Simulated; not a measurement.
# Quasiparticle gap of GaGeTe (layers cut from the bulk crystal)

How far does one-shot GW move the PBE gap of GaGeTe (layers cut from the bulk crystal)?

Method: PBE, then G0W0 on it, plane waves, PAW.

### Step 1. Set-up

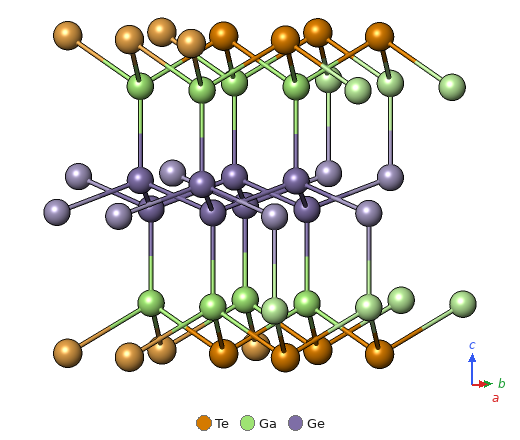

Start, viewed from the side, with the c axis up; tellurium orange, gallium green, germanium purple. 2×2×1 cells are drawn. Some periodic images of atoms are drawn too.

The cell holds 6 atoms: 2 Te, 2 Ga and 2 Ge. Its edges and angles: a = 4.072 Å, b = 4.072 Å, c = 39.700 Å, α = 90.0°, β = 90.0°, γ = 120.0°. It derives from GaGeTe. Vacuum lies along c.

The structure was relaxed with PBE-D3(BJ). The runs that relaxed it are not among those shown. Spin-orbit coupling is left out unless a step names it. The Coulomb interaction is cut off across the vacuum.

### Step 2. Bands along the symmetry lines

Levels along a band path and on the mesh show where this functional puts the band edges.

This step: DFT, PBE, plane waves, PAW; PAW set soft_1.

File input.yaml:

```yaml
crystal:
  lattice:
    - [4.0721207881, 0.0, 0.0]
    - [-2.0360603941, 3.5265600498, 0.0]
    - [0.0, 0.0, 39.7]
  atoms:
    - { symbol: Te, position: [0.8863649167, 0.7727298333, 0.396238935] }
    - { symbol: Ga, position: [0.21969825, 0.4393965, 0.4283536047] }
    - { symbol: Ge, position: [0.21969825, 0.4393965, 0.4898808998] }
    - { symbol: Ge, position: [0.5530315833, 0.1060631667, 0.5101191002] }
    - { symbol: Ga, position: [0.5530315833, 0.1060631667, 0.5716463953] }
    - { symbol: Te, position: [0.8863649167, 0.7727298333, 0.603761065] }
  periodic: [true, true, false]
kpoints:
  mp_grid: { grid: [6, 6, 1] }
  band_path:
    path:
      - [0, 0, 0]
      - [0.5, 0, 0]
      - [0.3333333333333, 0.3333333333333, 0]
      - [0, 0, 0]
    npoints: 10
hamiltonian:
  xc: pbe
  pseudopotentials: { kind: paw, paw: { folder: soft_1 } }
scf:
  occupations: { method: fermi_dirac, width: 0.02 }
  n_extra_bands: 6
output:
  eigenvalues: true
  write_density: true
  write_potential: true
  elf: true
  volumetric_format: npy
```

Run with:

```bash
dft run input.yaml --threads 4 --pin off --max-ram 17510MiB --backend cpu --events-out ev --progress --plain --runs-dir out
```

Numbers of over 12 decimals in the logs are rounded to 6 here.

The log of the run:

```text
scf.n_extra_bands = 6 over 43 filled bands (N_el = 86.0): the run solves 49 bands
Engine: dft, aarch64-unknown-linux-gnu
Pseudopotentials: kind: paw
Pseudopotential: Te, paw, valence charge 16, recommended cutoff 420 eV (normal), soft_1/Te.paw
Pseudopotential: Ga, paw, valence charge 13, recommended cutoff 420 eV (normal), soft_1/Ga.paw
Pseudopotential: Ge, paw, valence charge 14, recommended cutoff 420 eV (normal), soft_1/Ge.paw
Functional definition: PBE
  parameter kappa = 0.804
  parameter beta = 0.066725
  exchange = pbe_x(kappa = kappa, mu = beta*pi^2/3)
  correlation = pbe_c(beta = beta)
Crystal: 6 atoms, lattice volume = 570.115 Å³
Basis set: ecut = 420 eV, 11125 PW (Γ)
Bands: 49, of which v1, the nominal top of the filled ones, is band 43 counted from 1 (42 counted from 0)
Symmetry: 12 space group operations
Space group: P-3m1 (ITA 164), of the structure as read, at distance tolerance 8.3e-5 Å
k-points: 7 of 36
Non-local potential: Te, projectors of the file, l = 0: 2, l = 1: 2, l = 2: 2, l = 3: 1
Non-local potential: Ga, projectors of the file, l = 0: 2, l = 1: 2, l = 2: 3, l = 3: 1
Non-local potential: Ge, projectors of the file, l = 0: 2, l = 1: 2, l = 2: 3, l = 3: 1
PAW form: soft (Blöchl's): semilocal exchange-correlation on the pseudo side does not see the compensation charge
PAW one-centre angular grid: Te, 590 points (default); XC on 64 Gauss nodes
PAW one-centre angular grid: Ga, 590 points (default); XC on 64 Gauss nodes
PAW one-centre angular grid: Ge, 590 points (default); XC on 64 Gauss nodes
Initial density: superposition of atomic densities (neutral atoms: chi_scale 0, normalization atom)
Initial wavefunctions: pseudopotential atomic-orbital guess
Functional: x = pbe(κ = 0.804, μ = 0.219515), c = pbe(β = 0.066725)
iter 1 solved again at ethr=2.01e-3 eV; its pass at ethr=3.10e-3 eV (dr2=1.73e0 eV) is discarded
SCF iter   1: F=—  HF=-30117.757928 eV  |F-HF|=—  |Δ(HF+E_count)|=         —  Δρ=1.60e-2  dr2=1.73e0  ethr=2.01e-3  ⟨swp⟩=1.0  Hψ=2144  notcnv=0
preconditioner: auto → Resta (q_TF=auto, 1.991 Å⁻¹)  ε∞=1.8  [insulator: Δε(μ)=0.521 eV  Ē_g=11.828 eV  σ=0.020 eV  W_gap=1.00  n_scr=90 (ndim 8)  ℏωp=10.5 eV  f_vac=0.693  D(μ)=0.00/eV (n_scr^D=0)  ε∞_Penn≈1.8  vacuum switching on, ρ_ref=1.0e-2 e/Å³]
SCF iter   2: F=—  HF=-30117.616864 eV  |F-HF|=—  |Δ(HF+E_count)|=   1.41e-1  Δρ=9.12e-3  dr2=7.36e-1  ethr=2.01e-3  ⟨swp⟩=4.4  Hψ=815  notcnv=0  defer=5
SCF iter   3: F=—  HF=-30117.627903 eV  |F-HF|=—  |Δ(HF+E_count)|=   1.10e-2  Δρ=5.19e-3  dr2=6.74e-1  ethr=8.56e-4  ⟨swp⟩=4.0  Hψ=600  notcnv=0  defer=11
SCF iter   4: F=—  HF=-30117.551734 eV  |F-HF|=—  |Δ(HF+E_count)|=   7.62e-2  Δρ=1.01e-3  dr2=1.10e-2  ethr=7.84e-4  ⟨swp⟩=3.3  Hψ=493  notcnv=0  defer=10
SCF iter   5: F=—  HF=-30117.551076 eV  |F-HF|=—  |Δ(HF+E_count)|=   6.58e-4  Δρ=4.77e-4  dr2=9.74e-4  ethr=1.28e-5  ⟨swp⟩=3.7  Hψ=816  notcnv=0  defer=11
SCF iter   6: F=—  HF=-30117.551760 eV  |F-HF|=—  |Δ(HF+E_count)|=   6.84e-4  Δρ=1.21e-4  dr2=9.36e-5  ethr=1.13e-6  ⟨swp⟩=3.3  Hψ=712  notcnv=0  defer=11
SCF iter   7: F=—  HF=-30117.551834 eV  |F-HF|=—  |Δ(HF+E_count)|=   7.43e-5  Δρ=4.64e-5  dr2=1.18e-5  ethr=1.09e-7  ⟨swp⟩=2.7  Hψ=650  notcnv=0  defer=11
SCF iter   8: F=—  HF=-30117.551852 eV  |F-HF|=—  |Δ(HF+E_count)|=   1.78e-5  Δρ=1.48e-5  dr2=1.31e-6  ethr=1.37e-8  ⟨swp⟩=2.9  Hψ=620  notcnv=0  defer=11
SCF iter   9: F=—  HF=-30117.551854 eV  |F-HF|=—  |Δ(HF+E_count)|=   2.12e-6  Δρ=4.16e-6  dr2=1.08e-7  ethr=1.52e-9  ⟨swp⟩=2.7  Hψ=629  notcnv=0  defer=11
SCF iter  10: F=-30117.551854 eV  HF=-30117.551854 eV  |F-HF|=2.51e-10  |Δ(HF+E_count)|=   2.22e-8  Δρ=1.50e-6  dr2=8.44e-9  ethr=1.16e-10  ⟨swp⟩=14.3  Hψ=1321  notcnv=0
SCF 1 converged in 10 iterations: F = -30117.551854 eV  dr2 = 8.44e-9
  greatest PAW one-centre occupation: 0.998 electrons in one spin orbital (limit 2), on the Ge atom at site 3 (counted from 0), in its partial waves of l = 2
NSCF: frozen V_eff on 31 k-points
WARN: The output density's exchange-correlation potential varies sharply where the density is thin. Do not read a vacuum level from v_tot or v_xc, or from such a field of the output density. On a cell that repeats whose density bears no net charge and no dipole along the vacuum's axis use v_es (v_loc + v_h of the components); under efield.dipole_correction with no amplitude use v_es + v_field, which holds any externa [...]
SCF converged after 10 iterations
Free energy (F): -30117.551854 eV
Harris-Foulkes:  -30117.551854 eV  (|F-HF|=2.51e-10)
Internal energy: -30117.551854 eV  (E = F + TS)
E sigma→0 (E₀):  -30117.551854 eV
Fermi energy:    -4.565513 eV
--- Per-component energies (eV) ---
  E_band       = -2054.704977
  E_kinetic    = 751.903707
  E_local      = -312379.974245  (includes V_loc(G=0)·N_el)
  E_nonlocal   = 379.887074
  E_hartree    = 155911.899260
  E_xc         = -513.269095
  E_vxc        = -443.684937  (∫ρ·V_xc dr)
  E_paw        = -17350.841253  (= ΣΔE_a)
  E_vpaw       = -2186.642260  (= ΣTr[D̂ρ^β])
  E_aug_tail   = -0.000189  (compensation charges beyond the density's cutoff)
  E_ewald      = 143082.842888
  E_smearing   = -0.000000  (= −TS)
  E_closure    = -0.000000  (closes the sum)
  Σ components = -30117.551854   (vs F -30117.551854, Δ=0.00e0)
--- Band table (eV; the first three rows and the last of 7) ---
  k-point 0: bands = [... 39 lower, -5.5442, -5.0672, -5.0672, -5.0619, -4.0901, -3.4630, -2.8406, -1.7535, ... 2 higher]
  k-point 1: bands = [... 39 lower, -6.1401, -5.9665, -5.4680, -5.1204, -3.0249, -2.6040, -2.2521, -1.6847, ... 2 higher]
  k-point 2: bands = [... 39 lower, -6.7222, -6.5999, -6.0894, -5.7698, -3.5756, -3.0832, -2.6437, -2.2405, ... 2 higher]
  k-point 6: bands = [... 39 lower, -6.9808, -6.9808, -6.8847, -6.5761, -2.8604, -2.8604, -1.6132, -1.2478, ... 2 higher]
```

The job ended after 10 s (4 threads of Arm Neoverse V1, shared host; peak memory 1.2 GiB).

In the SCF lines HF is the Harris–Foulkes energy and dr2 the Hartree energy of the density residual, in eV; the loop may stop once dr2 is under the threshold and the program's other checks hold. Hψ counts applications of the Hamiltonian.

Numbers from this step:

* filled bands: 43
* gap: 0.9083 eV
* valence top at: k = (0.100, 0.000, 0.000)
* conduction bottom at: Γ
* least direct gap: 0.9718 eV
* cell height: 39.7 Å
* thickness between outer atoms: 8.239 Å
* ionisation potential (top face): 4.998 eV
* electron affinity (top face): 4.090 eV

Over mesh and path the gap is 0.908 eV, from k = (0.100, 0.000, 0.000) to k = Γ. The least direct gap found is 0.972 eV, at k = Γ. On the 6×6×1 mesh alone the same run gives 0.972 eV, so that mesh misses an edge of PBE: 0.972 − 0.908 = +0.064 eV. The program's warnings for this run: xc potential rough in thin density.

The electronic bands at the labelled points (eV, zero at the top of the highest nominally filled band):

```tsv
point	band 40	band 41	band 42	band 43	band 44	band 45	band 46	band 47
Γ	-0.55	-0.07	-0.07	-0.06	0.91	1.54	2.16	3.24
M	-2.10	-1.86	-1.34	-1.06	1.32	1.71	1.85	2.33
K	-1.98	-1.98	-1.89	-1.58	2.14	2.14	3.39	3.75
Γ	-0.55	-0.07	-0.07	-0.06	0.91	1.54	2.16	3.24
```

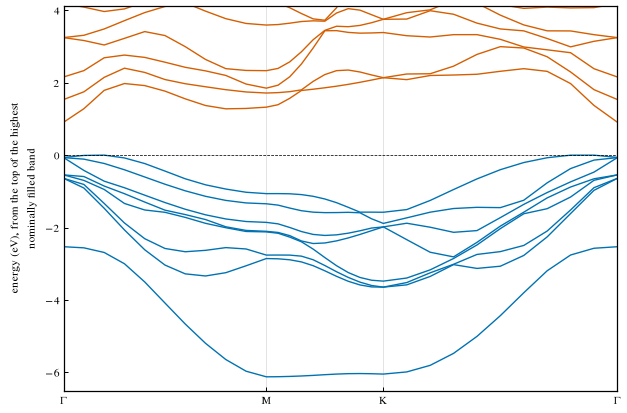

Electronic bands along the path; lines of filled and empty bands in two colours.

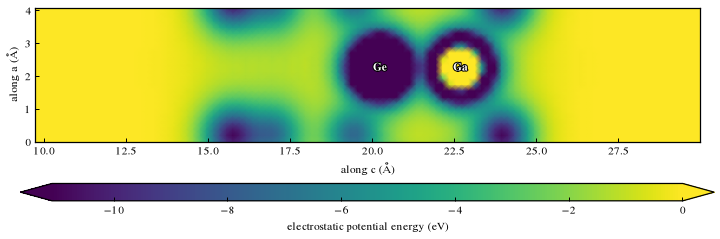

Electrostatic potential energy in the ca plane at fractional y = 0.106, with atoms of Ge and Ga within 0.2 Å of it. With pseudopotentials it is smooth inside the atoms' cores, unlike the true potential. The far vacuum is left out of the map.

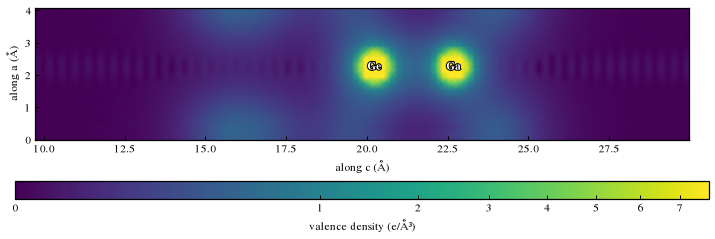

Valence density in the ca plane at fractional y = 0.106, with atoms of Ge and Ga within 0.2 Å of it. It is the smooth field of the valence electrons, not physical close to the nuclei. The colour scale is stretched toward low values. The far vacuum is left out of the map.

### Step 3. G0W0 on the 6×6×1 mesh

G0W0 replaces the xc potential by a self-energy built once from the orbitals of the start. Levels are corrected in the window of bands that the input names, at points of the mesh.

This step: G0W0 on PBE, plane waves, PAW; PAW set soft_1.

input.yaml, the sections that differ from step 2:

```yaml
kpoints:
  mp_grid: { grid: [6, 6, 1] }
scf:
  occupations: { method: fixed }
  convergence: { dr2_threshold: 1.0e-10 }
gw:
  n_empty_bands: 678
  ecut_chi: 65.0
  qp_bands: [v2, c2]
  qp_kpoints: band_edges
  screening: { model: contour_deformation }
# crystal, hamiltonian: as in step 2
# output: removed
```

The log of the run:

```text
[...]
Crystal: 6 atoms, lattice volume = 570.115 Å³
Basis set: ecut = 420 eV, 11125 PW (Γ)
Bands: 52, of which v1, the nominal top of the filled ones, is band 43 counted from 1 (42 counted from 0)
Symmetry: 12 space group operations
[...]
k-points: 7 of 36
[...]
SCF iter  13: F=-30117.551854 eV  HF=-30117.551854 eV  |F-HF|=2.58e-10  |Δ(HF+E_count)|=  2.00e-10  Δρ=8.44e-8  dr2=4.97e-11  ethr=1.00e-12  ⟨swp⟩=18.1  Hψ=2050  notcnv=0
SCF 1 converged in 13 iterations: F = -30117.551854 eV  dr2 = 4.97e-11
[...]
NSCF: frozen V_eff on 7 k-points
G₀W₀ screening: q 1/7
[... further progress lines ...]
SCF converged after 13 iterations
Free energy (F): -30117.551854 eV
[...]
Internal energy: -30117.551854 eV  (E = F + TS)
E sigma→0 (E₀):  -30117.551854 eV
Fermi energy:    -5.061956 eV
[...]
--- Band table (eV; the first three rows and the last of 7) ---
  k-point 0: bands = [... 39 lower, -5.5443, -5.0673, -5.0673, -5.0620, -4.0901, -3.4631, -2.8406, -1.7535 (-1.7535°), ... 5 higher]
  k-point 1: bands = [... 39 lower, -6.1401, -5.9666, -5.4680, -5.1204, -3.0249, -2.6040, -2.2521, -1.6847, ... 5 higher]
  k-point 2: bands = [... 39 lower, -6.7222, -6.5999, -6.0895, -5.7698, -3.5756, -3.0832, -2.6437, -2.2405, ... 5 higher]
  k-point 6: bands = [... 39 lower, -6.9808, -6.9808, -6.8847, -6.5762, -2.8604, -2.8604, -1.6132, -1.2478, ... 5 higher]
  ° read free of the cell's end (the report's vacuum.weakly_bound_levels)
--- G₀W₀: contour deformation, 7 samples at zero and on the imaginary axis and 2 off it, 36 q-points, 678 empty bands' worth ---
  eigenvalues of the whole cell's RPA ε∞ on this k-mesh (on a slab, of 1 + 4πα/V) = 1.2575, 6.6285, 6.6285; static W/v taken at q = 0 is 0.321424
  gw.qp_kpoints: band_edges: 6 of 7 stored k-points solved, in 1 pass; an edge of the gap read off the rows below is read off those points alone
    valence top: of the k-points left out ik 5 came nearest to being solved in a further pass, in band 43 (counted from 1, as in the quasiparticle table): it holds the edge there only if its correction is more favourable than any solved in that band by at least 0.998 eV; those differ by 0.143 eV
    conduction bottom: of the k-points left out ik 5 came nearest to being solved in a further pass, in band 44 (counted from 1, as in the quasiparticle table): it holds the edge there only if its correction is more favourable than any solved in that band by at least 0.870 eV; those differ by 0.148 eV
    ik  band        ε_KS         Σx   Σc(E_QP)       V_xc       Z   E_QP_lin       E_QP  E_QP is
     0    42     -5.0673   -15.3832     0.9632   -14.0918  0.7238    -5.4021    -5.3953  root
     0    43     -5.0620   -14.4171     0.8991   -13.1803  0.7241    -5.4068    -5.3997  root
     0    44     -4.0901   -10.6597    -3.0131   -14.0943  0.7319    -3.6568    -3.6686  root
     0    45     -3.4631    -9.8494    -3.3217   -13.6148  0.7360    -3.0069    -3.0194  root
     1    42     -5.4680   -15.4119     1.1256   -13.9343  0.7199    -5.8279    -5.8200  root
     1    43     -5.1204   -14.8139     1.0193   -13.4370  0.7218    -5.4862    -5.4780  root
     1    44     -3.0249    -9.6660    -3.3216   -13.3836  0.7288    -2.6186    -2.6290  root
     1    45     -2.6040    -8.9938    -3.5293   -12.8508  0.7243    -2.2692    -2.2763  root
     2    42     -6.0895   -15.4219     1.4123   -13.6193  0.7125    -6.4900    -6.4797  root
     2    43     -5.7698   -14.8501     1.2862   -13.1702  0.7132    -6.1745    -6.1636  root
     2    44     -3.5756    -9.1862    -3.1778   -12.7042  0.7323    -3.2283    -3.2355  root
     2    45     -3.0832    -8.0851    -3.4037   -11.6816  0.7316    -2.8885    -2.8904  root
     3    42     -6.3425   -15.4320     1.5299   -13.4981  0.7097    -6.7580    -6.7465  root
     3    43     -6.0624   -14.9465     1.4499   -13.0880  0.7079    -6.4829    -6.4710  root
     3    44     -3.6739    -9.6071    -3.0881   -13.0347  0.7318    -3.3274    -3.3345  root
     3    45     -3.2837    -8.1771    -3.2776   -11.6822  0.7314    -3.0532    -3.0563  root
     4    42     -6.4485   -15.0225     1.7360   -12.8187  0.7118    -6.9445    -6.9162  root
     4    43     -5.4007   -15.0903     1.1634   -13.5551  0.7183    -5.7816    -5.7726  root
     4    44     -2.6835    -9.9744    -3.4022   -13.7976  0.7215    -2.2502    -2.2625  root
     4    45     -2.0030    -7.8580    -3.6136   -11.6883  0.7240    -1.7831    -1.7862  root
     6    42     -6.8847   -15.1098     2.0237   -12.5814  0.6794    -7.4106    -7.3893  root
     6    43     -6.5762   -15.3623     1.9059   -12.9753  0.6937    -7.0769    -7.0572  root
     6    44     -2.8604    -8.1433    -3.4545   -11.8717  0.7293    -2.5816    -2.5865  root
     6    45     -2.8604    -8.1433    -3.4545   -11.8717  0.7293    -2.5816    -2.5865  root
```

It took 12 min on 4 threads; peak memory 6.4 GiB.

This step gave:

```yaml
bands_summed: 721
plane_waves_in_the_screening_matrix: 707
q_points_in_the_mesh: 36
g0w0_gap_over_the_corrected_points: 1.727 eV
k_of_the_valence_top: 0, 0, 0
k_of_the_conduction_bottom: 0, 0, 0
starting_gap_on_the_mesh: 0.9719 eV
z_at_the_valence_top: 0.7238
z_at_the_conduction_bottom: 0.7319
least_direct_g0w0_gap_over_the_corrected_points: 1.727 eV
```

Over 6 of 7 irreducible mesh points the G0W0 gap is 1.727 eV, direct, at k = Γ. The PBE gap of this run on the mesh is 0.972 eV. Other states bound it: the two that bound the G0W0 gap lie 0.977 eV apart in PBE, so state for state the correction is 1.727 − 0.977 = +0.750 eV, while gap against gap it is 1.727 − 0.972 = +0.755 eV.

Labels follow the order of the start: v1 is the top filled band, c1 the lowest empty one; levels that stay degenerate share a row, the window can cut a multiplet, doubted levels are not marked in this list, bands outside the window were not corrected, and the list may be a part of the corrected levels. The levels before and after the correction (eV, zero at the valence-band top of each column):

```tsv
	conduction bottom	valence top
Kohn-Sham	0.97	0.00
G0W0	1.73	0.00
```

```tsv
	level	occupation	energy (eV)
Kohn-Sham	Γ v2	2	-0.005
Kohn-Sham	Γ v1	2	0.000
Kohn-Sham	Γ c1	0	0.972
Kohn-Sham	Γ c2	0	1.599
G0W0	Γ v2	2	0.000
G0W0	Γ v1	2	-0.004
G0W0	Γ c1	0	1.727
G0W0	Γ c2	0	2.376
```

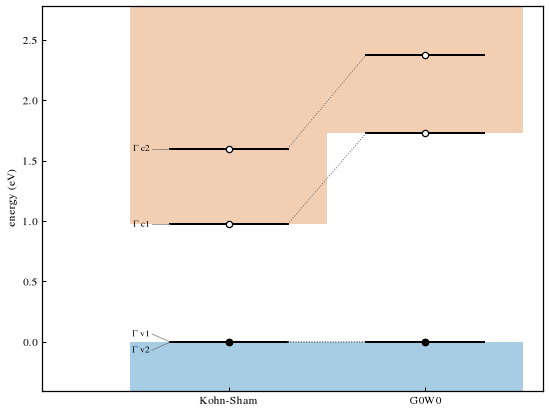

Levels before and after the correction. Shaded: valence and conduction bands. Filled marks are occupied levels, open marks empty ones.

The parts of the quasiparticle energy for the two states that bound the G0W0 gap, in eV on the run's own scale (QP = start + Σx + Σc − Vxc, with Σc at the quasiparticle energy):

```tsv
edge	k	band	start	Σx	Σc	Vxc	Z	QP
valence top	Γ	42	−5.067	−15.383	0.963	−14.092	0.724	−5.395
conduction bottom	Γ	44	−4.090	−10.660	−3.013	−14.094	0.732	−3.669
```

(Continued in part 2 of 2.)

[Paths, hosts, dates, memory and timing lines, banners, echoed tables and standing remarks are left out of the program output.]

[Logs are printed without paths, hosts, clocks, repeated set-up lines and the standing remarks that a program may print on its own settings, such as how far it seeks lower states.]

[Runs of the session that timed out or met a known fault of the program may be left out.]

[Cells called generated may have been cut or substituted from an entry of the Crystallography Open Database or the Materials Project.]

[Hosts, paths, dates, database ids (printed as entryN), source tags and the programs' standing remarks are cut or masked in the printed files.]
